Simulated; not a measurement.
**GeH₄ (singlet): correlated methods under varied settings at scale of all distances = 1.108**

What do other methods and options give for GeH₄ (singlet) at this geometry, and how long do they take?

The runs use an electronic-structure code, Gaussian basis; the settings change from run to run.

19 further runs of the same task are left out: 1 for a mislabelled method, 1 for a known fault of the program, 11 that didn't finish, 6 set aside as unsound or not needed.

**1. The geometry**

The geometry derives from a PBE0/def2-TZVP stationary point (not a proven minimum). All distances are scaled together. No spin-orbit coupling is included. The filled d shell of Ge may be among the frozen orbitals whatever the setting's name suggests; the logs give the count.

5 atoms, charge 0, spin multiplicity 1.

Atoms are counted from 1 here; the program's logs count them from 0.

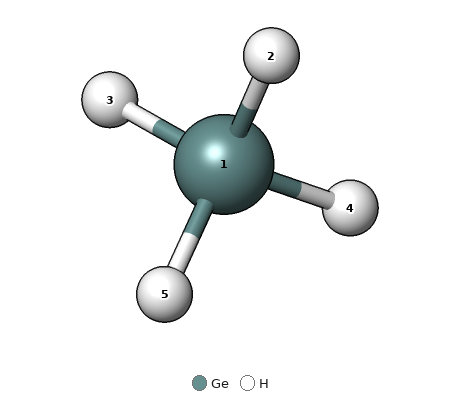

The geometry (germanium teal, hydrogen white); atoms are numbered from 1 in the order of the file.

**2. CASSCF(4,3)/6-31G**

in.yaml reads:

```yaml
crystal:
  periodic: [false, false, false]
  atoms:
    - {symbol: Ge, position_ang: [0.000000, 0.000000, 0.000000]}
    - {symbol: H, position_ang: [0.979831, 0.983016, 0.981740]}
    - {symbol: H, position_ang: [-0.983777, -0.979495, 0.981313]}
    - {symbol: H, position_ang: [-0.979278, 0.980040, -0.985260]}
    - {symbol: H, position_ang: [0.983225, -0.983562, -0.977792]}
basis:
  gaussian: {orbitals: 6-31G, point_charges: [{charge: -1.00, position_ang: [4.793, -0.490, -0.150]}]}
hamiltonian: {pseudopotentials: {relativity: none}}
correlation: {active_space: {window: {electrons: 4, orbitals: 3}}}
```

Launch:

```console
$ dft run in.yaml --threads 1 --pin off --events-out ev --progress --plain --max-ram 2393MiB
```

Standard output:

```text
Functional definition: HF
  name "HF"
  cite "Fock, Z. Phys. 61, 126 (1930) doi:10.1007/BF01340294"
  parent pbe
  exchange = exact_x
  correlation = 0
378 factors; integrals over basis functions are off by at most 3.4e-4 eV
mean field evaluation 1: about -56525.5861 eV, gradient 7.7e0 eV
mean field evaluation 2: about -56525.5875 eV, gradient 7.7e0 eV
mean field evaluation 4: about -56525.8810 eV, gradient 1.2e0 eV
mean field evaluation 8: about -56525.8838 eV, gradient 8.3e-7 eV
mean field -56525.88383464 eV, -2077.2879163028 hartree, gradient 9.0e-6 eV, S^2 0.000000; 0 other end points of the search recorded, 0 dependent functions left out
reference -56525.88383464 eV, -2077.2879163028 hartree; 18, 18 occupied and 19, 19 virtual orbitals, 378 factors
state -56526.39732460 eV, -2077.3067867107 hartree
Total energy: -56526.39732460 eV, -2077.3067867107 hartree
```

Wall time 1.2 s (1 thread of Arm Neoverse V1, shared host).

From the report: 9 determinants; active occupations 2.00, 1.96, 0.04.

**3. CCSD/STO-3G**

in.yaml, as its differences from that of step 2:

```diff
@@ -9,4 +9,5 @@
 basis:
-  gaussian: {orbitals: 6-31G, point_charges: [{charge: -1.00, position_ang: [4.793, -0.490, -0.150]}]}
-hamiltonian: {pseudopotentials: {relativity: none}}
-correlation: {active_space: {window: {electrons: 4, orbitals: 3}}}
+  gaussian: {orbitals: STO-3G}
+magnetization: {spin_polarized: false}
+hamiltonian: {xc: {name: r2SCAN}}
+correlation: {method: ccsd, electrons: valence}
```

Same command.

Standard output:

```text
Functional definition: r2SCAN
  name "r2SCAN"
  cite "Furness, Kaplan, Ning, Perdew & Sun, J. Phys. Chem. Lett. 11, 8208 (2020) doi:10.1021/acs.jpclett.0c02405"
  cite "Furness, Kaplan, Ning, Perdew & Sun, J. Phys. Chem. Lett. 11, 9248 (2020) doi:10.1021/acs.jpclett.0c03077"
  parent r2scan
  parameter k0 = 0.174
  parameter k1 = 0.065
  parameter a1 = 4.9479
  exchange = r2scan_x(k0 = k0, k1 = k1, a1 = a1)
  correlation = r2scan_c
224 factors; integrals over basis functions are off by at most 2.0e-5 eV
mean field evaluation 1: about -55924.3553 eV, gradient 5.1e1 eV
mean field evaluation 2: about -55924.3424 eV, gradient 5.1e1 eV
mean field evaluation 4: about -55931.0908 eV, gradient 6.7e0 eV
mean field evaluation 8: about -55931.3145 eV, gradient 1.6e-2 eV
mean field -55931.31449203 eV, -2055.4378959754 hartree, gradient 4.5e-6 eV, S^2 0.000000; 0 other end points of the search recorded, 0 dependent functions left out
9 core orbitals not correlated: weight in the atoms' cores, before any rotation towards them, 1.000 or more for the frozen orbitals, at most 0.000 for the correlated occupied ones
reference -55891.30886118 eV, -2053.9677161585 hartree; 9, 9 occupied and 4, 4 virtual orbitals, 224 factors
second order -1.60049551 eV of doubles, -0.46964343 eV of singles
cycle   1  -2.60112940 eV  change   -5.4e-1 eV  update   7.4e-2
cycle   2  -2.97180325 eV  change   -3.7e-1 eV  update   3.2e-2
cycle   3  -3.00051538 eV  change   -2.9e-2 eV  update   6.4e-3
cycle   4  -3.00732892 eV  change   -6.8e-3 eV  update   3.0e-3
cycle   5  -3.00939058 eV  change   -2.1e-3 eV  update   7.0e-4
cycle   6  -3.00919590 eV  change    1.9e-4 eV  update   1.2e-4
cycle   7  -3.00916491 eV  change    3.1e-5 eV  update   2.9e-5
cycle   8  -3.00919277 eV  change   -2.8e-5 eV  update   1.1e-5
cycle   9  -3.00919161 eV  change    1.2e-6 eV  update   2.7e-6
Total energy: -55894.31805278 eV, -2054.0783019103 hartree
```

It took 1.3 s on 1 thread of Arm Neoverse V1, shared host.

From the report: correlation -3.0092 eV; T1 0.031; largest double amplitude 0.08. The orbitals are Kohn-Sham ones, so correlation energy and T1 don't compare with those on Hartree-Fock orbitals.

**4. CCSD on UHF/6-31G**

in.yaml, as its differences from that of step 3:

```diff
@@ -9,5 +9,6 @@
 basis:
-  gaussian: {orbitals: STO-3G}
-magnetization: {spin_polarized: false}
-hamiltonian: {xc: {name: r2SCAN}}
-correlation: {method: ccsd, electrons: valence}
+  gaussian: {orbitals: 6-31G}
+magnetization: {spin_polarized: true, initial_magnetization: 0}
+hamiltonian: {pseudopotentials: {relativity: none}}
+correlation: {method: ccsd, electrons: outside_noble_gas}
+output: {forces: true}
```

Same command.

Standard output:

```text
Functional definition: HF
  name "HF"
  cite "Fock, Z. Phys. 61, 126 (1930) doi:10.1007/BF01340294"
  parent pbe
  exchange = exact_x
  correlation = 0
378 factors; integrals over basis functions are off by at most 3.4e-4 eV
mean field evaluation 1: about -56525.5325 eV, gradient 5.4e0 eV
mean field evaluation 2: about -56525.5339 eV, gradient 5.4e0 eV
mean field evaluation 4: about -56525.8240 eV, gradient 8.7e-1 eV
mean field evaluation 8: about -56525.8266 eV, gradient 4.3e-7 eV
mean field -56525.82663071 eV, -2077.2858140971 hartree, gradient 4.8e-6 eV, S^2 0.000000; 0 other end points of the search recorded, 0 dependent functions left out
14 core orbitals not correlated: weight in the atoms' cores, before any rotation towards them, 0.999 or more for the frozen orbitals, at most 0.000 for the correlated occupied ones
reference -56525.82663071 eV, -2077.2858140971 hartree; 4, 4 occupied and 19, 19 virtual orbitals, 378 factors
second order -1.84043914 eV of doubles, -0.00000000 eV of singles
cycle   1  -2.32999000 eV  change   -4.9e-1 eV  update   6.5e-2
cycle   2  -2.60555867 eV  change   -2.8e-1 eV  update   2.7e-2
cycle   3  -2.61031780 eV  change   -4.8e-3 eV  update   3.7e-3
cycle   4  -2.61127926 eV  change   -9.6e-4 eV  update   9.2e-4
cycle   5  -2.61118034 eV  change    9.9e-5 eV  update   3.4e-4
cycle   6  -2.61111793 eV  change    6.2e-5 eV  update   8.5e-5
cycle   7  -2.61119869 eV  change   -8.1e-5 eV  update   2.1e-5
cycle   8  -2.61119335 eV  change    5.3e-6 eV  update   4.4e-6
cycle   9  -2.61119146 eV  change    1.9e-6 eV  update   1.1e-6
the calculation of the forces begins
mean field evaluation 16: about -56525.8266 eV, gradient 4.8e-6 eV
Total energy: -56528.43782217 eV, -2077.3817736134 hartree
Atom 0 at     0.000000     0.000000     0.000000 Å, force    -0.000000     0.000000     0.000004 eV/Å
Atom 1 at     0.979831     0.983016     0.981740 Å, force    -0.924955    -0.927962    -0.926757 eV/Å
Atom 2 at    -0.983777    -0.979495     0.981313 Å, force     0.928680     0.924637    -0.926354 eV/Å
Atom 3 at    -0.979278     0.980040    -0.985260 Å, force     0.924432    -0.925152     0.930079 eV/Å
Atom 4 at     0.983225    -0.983562    -0.977792 Å, force    -0.928158     0.928476     0.923029 eV/Å
Dipole moment:     0.000000    -0.000000    -0.000000 e Å
```

It took 1 s on 1 thread of Arm Neoverse V1, shared host.

From the report: ⟨S²⟩ of the determinant 0.000 (pure singlet: 0.00); correlation -2.6112 eV; T1 0.010; largest double amplitude 0.05.

**5. CISD/STO-3G**

in.yaml, as its differences from that of step 4:

```diff
@@ -9,6 +9,5 @@
 basis:
-  gaussian: {orbitals: 6-31G}
-magnetization: {spin_polarized: true, initial_magnetization: 0}
-hamiltonian: {pseudopotentials: {relativity: none}}
-correlation: {method: ccsd, electrons: outside_noble_gas}
+  gaussian: {orbitals: STO-3G, fitting: {mean_field: def2-universal-jkfit}}
+correlation: {active_space: {ras: {orbitals: [18, 0, 4], electrons: 36, max_holes: 2, max_particles: 2}, fixed_orbitals: true}}
+scf: {lower_state_search: off}
 output: {forces: true}
```

Launched as before.

Standard output:

```text
Functional definition: HF
  name "HF"
  cite "Fock, Z. Phys. 61, 126 (1930) doi:10.1007/BF01340294"
  parent pbe
  exchange = exact_x
  correlation = 0
these checks for a lower state are left out or cut short: starts, cluster_reference, orbital_swaps, neighbouring_geometries, increment
338 factors; integrals over basis functions are off by at most 1.6e-2 eV
mean field evaluation 1: about -55891.8454 eV, gradient 5.9e0 eV
mean field evaluation 2: about -55892.0608 eV, gradient 1.6e0 eV
mean field evaluation 4: about -55892.0781 eV, gradient 5.9e-2 eV
mean field -55892.07816171 eV, -2053.9959874317 hartree, gradient 2.5e-6 eV, S^2 0.000000; 0 other end points of the search recorded, 0 dependent functions left out
reference -55892.07816171 eV, -2053.9959874317 hartree; 18, 18 occupied and 4, 4 virtual orbitals, 338 factors
state -55894.29728505 eV, -2054.0775387100 hartree
the calculation of the forces begins
mean field evaluation 8: about -55892.0782 eV, gradient 2.5e-6 eV
Total energy: -55894.29728505 eV, -2054.0775387100 hartree
Atom 0 at     0.000000     0.000000     0.000000 Å, force    -0.000000     0.000000     0.000005 eV/Å
Atom 1 at     0.979831     0.983016     0.981740 Å, force    -1.970855    -1.977262    -1.974696 eV/Å
Atom 2 at    -0.983777    -0.979495     0.981313 Å, force     1.978793     1.970179    -1.973837 eV/Å
Atom 3 at    -0.979278     0.980040    -0.985260 Å, force     1.969743    -1.971276     1.981775 eV/Å
Atom 4 at     0.983225    -0.983562    -0.977792 Å, force    -1.977682     1.978359     1.966753 eV/Å
Dipole moment:     0.000000    -0.000000    -0.000000 e Å
Checks for a lower state left out: starts, cluster_reference, orbital_swaps, neighbouring_geometries, increment
```

Wall time 0.66 s (1 thread of Arm Neoverse V1, shared host).

From the report: 1,943 determinants.

**6. MP2 on UHF/def2-SVP**

in.yaml, as its differences from that of step 5:

```diff
@@ -9,5 +9,5 @@
 basis:
-  gaussian: {orbitals: STO-3G, fitting: {mean_field: def2-universal-jkfit}}
-correlation: {active_space: {ras: {orbitals: [18, 0, 4], electrons: 36, max_holes: 2, max_particles: 2}, fixed_orbitals: true}}
+  gaussian: {orbitals: def2-SVP, fitting: {mean_field: def2-universal-jkfit}}
+magnetization: {spin_polarized: true, initial_magnetization: 0}
+correlation: {method: mp2, electrons: valence}
 scf: {lower_state_search: off}
-output: {forces: true}
```

The command is unchanged.

Standard output:

```text
Functional definition: HF
  name "HF"
  cite "Fock, Z. Phys. 61, 126 (1930) doi:10.1007/BF01340294"
  parent pbe
  exchange = exact_x
  correlation = 0
these checks for a lower state are left out or cut short: stability, starts, cluster_reference, orbital_swaps, neighbouring_geometries, increment
338 factors; integrals over basis functions are off by at most 4.7e-1 eV
mean field evaluation 1: about -56528.0211 eV, gradient 6.6e0 eV
mean field evaluation 2: about -56528.4186 eV, gradient 2.4e0 eV
mean field evaluation 4: about -56528.4567 eV, gradient 8.7e-2 eV
mean field -56528.45679812 eV, -2077.3824709666 hartree, gradient 5.1e-7 eV, S^2 0.000000; 0 other end points of the search recorded, 0 dependent functions left out
9 core orbitals not correlated: weight in the atoms' cores, before any rotation towards them, 1.000 or more for the frozen orbitals, at most 0.000 for the correlated occupied ones
reference -56528.45679812 eV, -2077.3824709666 hartree; 9, 9 occupied and 34, 34 virtual orbitals, 338 factors
second order -6.70945746 eV of doubles, -0.00000000 eV of singles
Total energy: -56535.16625557 eV, -2077.6290389803 hartree
Checks for a lower state left out: stability, starts, cluster_reference, orbital_swaps, neighbouring_geometries, increment
```

Wall time 0.21 s (1 thread of Arm Neoverse V1, shared host).

From the report: ⟨S²⟩ of the determinant 0.000 (pure singlet: 0.00).

(Part 1 of 2 ends here.)
